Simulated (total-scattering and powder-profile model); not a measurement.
# Ripples and resolution in the pair distribution function of GeSe

GeSe in the cubic space group Fm3̄m, a = 5.617 Å (computed by DFT). G(r) was computed from the structure for X-rays, with the data cut at Q = 12 and 27 Å⁻¹.

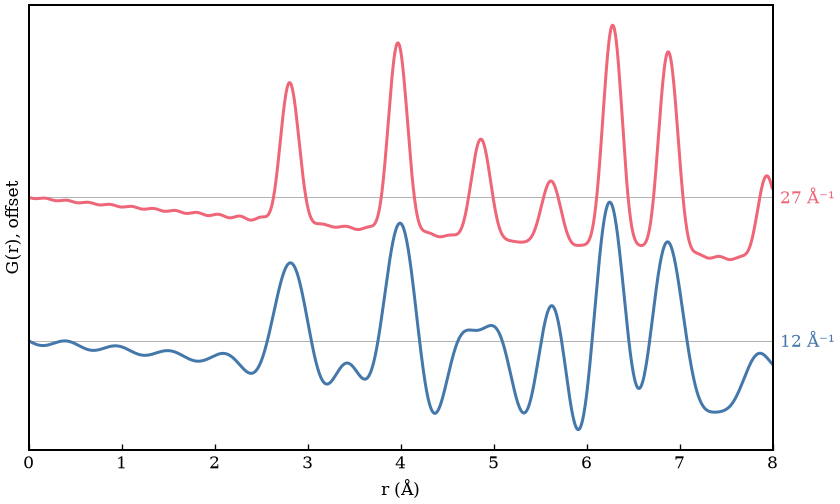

Two distances can be told apart only if they differ by about π/Q_max, which is 0.26 Å at 12 Å⁻¹ and 0.12 Å at 27 Å⁻¹. Thermal motion sets another limit: the pairs at the first distance alone give a peak about 0.22 Å wide, however far the data go. The cut also leaves ripples around every peak, with a period of about 2π/Q_max, 0.52 Å in the lowest curve. They are no distances, though they look like small peaks. The structure is taken as given: this run doesn't tell whether it is the form that the compound takes at room conditions.
